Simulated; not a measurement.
**GaAs: 7 runs along one coordinate**

System: GaAs (4 atoms in the cell).
Method: DFT PBE, scalar-relativistic, plane waves, PAW, PAW set soft_1, no spin polarisation.

The 7 runs differ only in the geometry, by a shift of atoms along one path in a fixed cell. The shift s is measured from run 4: Ga2 moves along the Cartesian direction (0.00, 1.00, 0.00), and Ga1, As3 and As4 with it in fixed proportion. The structure derives from a Materials Project entry.

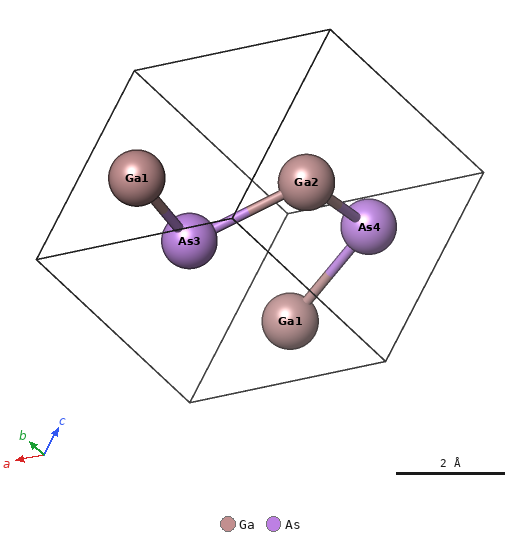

Figure 1. The structure of run 4 (ball-and-stick view of the cell of the calculation, set on other vectors, seen at an oblique angle; atoms are numbered from 1 in the order of the input).

### Input of run 4
```yaml
crystal:
  lattice:
    - [4.0495347715, 0.0, 0.0]
    - [-2.0247673858, 3.5069999856, 0.0]
    - [0.0, 0.0, 6.6734502106]
  atoms:
    - { symbol: Ga, position: [0.3079723954, 0.6666666667, 0.9999082722] }
    - { symbol: Ga, position: [0.6920276046, 0.3333333333, 0.4999082722] }
    - { symbol: As, position: [0.3573775149, 0.6666666667, 0.3740917278] }
    - { symbol: As, position: [0.6426224851, 0.3333333333, 0.8740917278] }
basis:
  ecutwfc: 420
kpoints:
  mp_grid: { grid: [9, 9, 6] }
hamiltonian:
  xc: pbe
  pseudopotentials: { kind: paw, paw: { folder: soft_1 } }
scf:
  occupations: { method: gaussian, width: 0.03 }
output:
  forces: true
  stress: true
  eigenvalues: true
```

Command:
```bash
dft run input.yaml --threads 1 --pin off --max-ram 2048MiB --backend cpu --events-out ev --progress --plain --runs-dir out
```

Run 3 differs from it as follows:
```diff
-    - { symbol: Ga, position: [0.3079723954, 0.6666666667, 0.9999082722] }
-    - { symbol: Ga, position: [0.6920276046, 0.3333333333, 0.4999082722] }
-    - { symbol: As, position: [0.3573775149, 0.6666666667, 0.3740917278] }
-    - { symbol: As, position: [0.6426224851, 0.3333333333, 0.8740917278] }
+    - { symbol: Ga, position: [0.3226145397, 0.6959509554, 0.9999082722] }
+    - { symbol: Ga, position: [0.6773854603, 0.3040490446, 0.4999082722] }
+    - { symbol: As, position: [0.3434956002, 0.6389028372, 0.3740917278] }
+    - { symbol: As, position: [0.6565043998, 0.3610971628, 0.8740917278] }
```

### Results, with one run withheld

| run | shift s of Ga2 (Å) | free energy per atom, from the lowest run given (meV) | pressure (GPa) | gap on the mesh (eV) | force along the path (eV/Å) |
| --- | --- | --- | --- | --- | --- |
| 1 | −0.3080 | 43.57 | −0.60 | 0.17 | 1.231 |
| 2 | −0.2053 | 18.12 | −0.33 | 0.15 | 0.758 |
| 3 | −0.1027 | ? | ? | ? | ? |
| 4 | 0.0000 | 0.00 | −0.06 | 0.14 | −0.011 |
| 5 | 0.1027 | 4.53 | −0.13 | 0.11 | −0.342 |
| 6 | 0.2053 | 17.79 | −0.33 | 0.18 | −0.700 |
| 7 | 0.3080 | 40.95 | −0.61 | 0.25 | −1.113 |

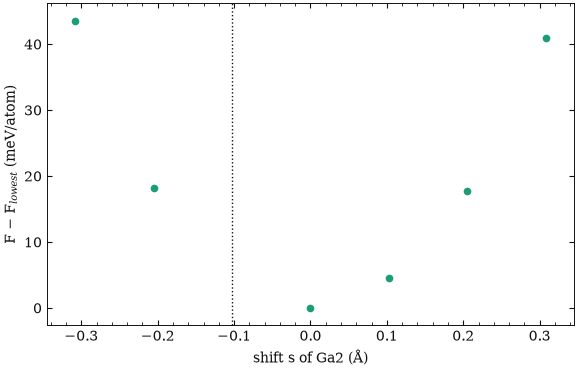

Figure 2. Free energy per atom of the runs given; the dotted line marks run 3.

Fit the runs given and predict run 3.

A cubic polynomial in the coordinate, fitted to the 6 runs given, misses them by at most 0.52 meV per atom. With x = s − 0.0171, it reads F = −0.27971 + 17.566 x + 444.47 x² − 69.44 x³ (meV per atom). At run 3 it gives 4.11 meV per atom, and the run itself gives 4.15. The slope of the fit gives a force −dF/ds of 0.368 eV/Å along the path (summed over the atoms that move), and the printed forces give 0.343 eV/Å. The fit has its minimum at s = −0.0026 Å. The gap on the mesh lies between 0.11 eV (run 5) and 0.25 eV (run 7); run 3 has 0.17 eV. These are gaps of this functional on this mesh, which can miss the band edges; they aren't the measured gap.

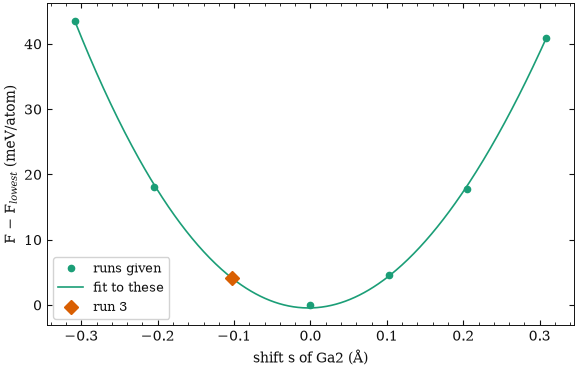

Figure 3. The fit and the withheld run.

### Output, shortened to warnings, some set-up lines, iterations and results (run 3)
```
Basis set: ecut = 420 eV, 1811 PW (Γ), exchange–correlation on 60×60×90 points (8 copies of the dense FFT grid, shifted against one another)
Symmetry: 2 space group operations
k-points: 164 of 486 (time reversal used)
Initial density: superposition of atomic densities (chi_scale 0.1, normalization cell, long waves kept (reshape's long-wave potential 0.00 eV rms))
[...]
SCF iter   1: F=—  HF=-17279.832081 eV  |F-HF|=—  |Δ(HF+E_count)|=         —  Δρ=4.22e-2  dr2=9.25e-1  ethr=3.10e-3  ⟨swp⟩=6.1  Hψ=20638  notcnv=0
SCF iter   2: F=—  HF=-17279.722415 eV  |F-HF|=—  |Δ(HF+E_count)|=   1.10e-1  Δρ=2.28e-2  dr2=3.26e-1  ethr=1.65e-3  ⟨swp⟩=2.0  Hψ=7631  notcnv=0  defer=241
SCF iter   3: F=—  HF=-17279.670932 eV  |F-HF|=—  |Δ(HF+E_count)|=   5.15e-2  Δρ=3.73e-3  dr2=1.50e-2  ethr=5.82e-4  ⟨swp⟩=3.0  Hψ=8998  notcnv=0  defer=77
SCF iter   4: F=—  HF=-17279.659552 eV  |F-HF|=—  |Δ(HF+E_count)|=   1.14e-2  Δρ=1.95e-3  dr2=3.90e-3  ethr=2.68e-5  ⟨swp⟩=2.0  Hψ=9030  notcnv=0  defer=77
SCF iter   5: F=—  HF=-17279.662984 eV  |F-HF|=—  |Δ(HF+E_count)|=   3.43e-3  Δρ=5.80e-4  dr2=3.15e-4  ethr=6.96e-6  ⟨swp⟩=2.0  Hψ=7392  notcnv=0  defer=77
SCF iter   6: F=—  HF=-17279.663331 eV  |F-HF|=—  |Δ(HF+E_count)|=   3.47e-4  Δρ=9.70e-5  dr2=1.03e-5  ethr=5.62e-7  ⟨swp⟩=2.0  Hψ=8385  notcnv=0  defer=77
SCF iter   7: F=—  HF=-17279.663366 eV  |F-HF|=—  |Δ(HF+E_count)|=   3.47e-5  Δρ=5.60e-5  dr2=2.12e-6  ethr=1.84e-8  ⟨swp⟩=2.0  Hψ=9950  notcnv=0  defer=77
SCF iter   8: F=—  HF=-17279.663366 eV  |F-HF|=—  |Δ(HF+E_count)|=   7.11e-7  Δρ=2.06e-5  dr2=3.50e-7  ethr=3.79e-9  ⟨swp⟩=2.0  Hψ=9928  notcnv=0  defer=77
SCF iter   9: F=-17279.663367 eV  HF=-17279.663367 eV  |F-HF|=2.32e-8  |Δ(HF+E_count)|=   7.21e-7  Δρ=3.33e-6  dr2=1.11e-8  ethr=1.79e-10  ⟨swp⟩=7.5  Hψ=23833  notcnv=0
SCF 1 converged in 9 iterations: F = -17279.663367 eV  dr2 = 1.11e-8
SCF converged after 9 iterations
Free energy (F): -17279.663367 eV
Harris-Foulkes:  -17279.663367 eV  (|F-HF|=2.32e-8)
Internal energy: -17279.663367 eV  (E = F + TS)
E sigma→0 (E₀):  -17279.663367 eV
Entropy (-TS):   -0.000000 eV (-0.000 meV/atom)
Fermi energy:    7.489674 eV
--- Per-component energies (eV) ---
  E_band       = -668.209526
  E_kinetic    = 417.144563
  E_local      = -7458.108054  (includes V_loc(G=0)·N_el)
  E_nonlocal   = -972.907593
  E_hartree    = 4320.888390
  E_xc         = -266.607546
  E_vxc        = -258.306266  (∫ρ·V_xc dr)
  E_paw        = -8009.465234  (= ΣΔE_a)
  E_vpaw       = -1037.812797  (= ΣTr[D̂ρ^β])
  E_aug_tail   = -0.000428  (compensation charges beyond the density's cutoff)
  E_ewald      = -5310.607465
  E_smearing   = -0.000000  (= −TS)
  E_closure    = -0.000000  (closes the sum)
  Σ components = -17279.663367   (vs F -17279.663367, Δ=0.00e0)
--- Forces (eV/Å), atoms counted from 1 ---
  atom   1  Ga     0.07160627    -0.08583323     0.06836908
  atom   2  Ga    -0.07160627     0.08583323     0.06836908
  atom   3  As    -0.09383689     0.09028505    -0.06837696
  atom   4  As     0.09383689    -0.09028505    -0.06837696
  max |Σ_I F_I| component: 1.58e-5 eV/Å
--- Stress (GPa, compression-positive) ---
        0.318759      -0.191308       0.000000
       -0.191308      -0.288605      -0.000000
        0.000000      -0.000000      -0.424847
  P = ⅓ Tr σ = -0.1316 GPa (-1.316 kbar)
```

Timing: 7 timed runs behind this (PBE single point; inputs of 4 atoms) took 21 to 23 s of wall time each (median 21 s), on one thread of Intel Xeon 6975P-C (Granite Rapids). The hosts were shared, so the times are rough. The program was a development build.
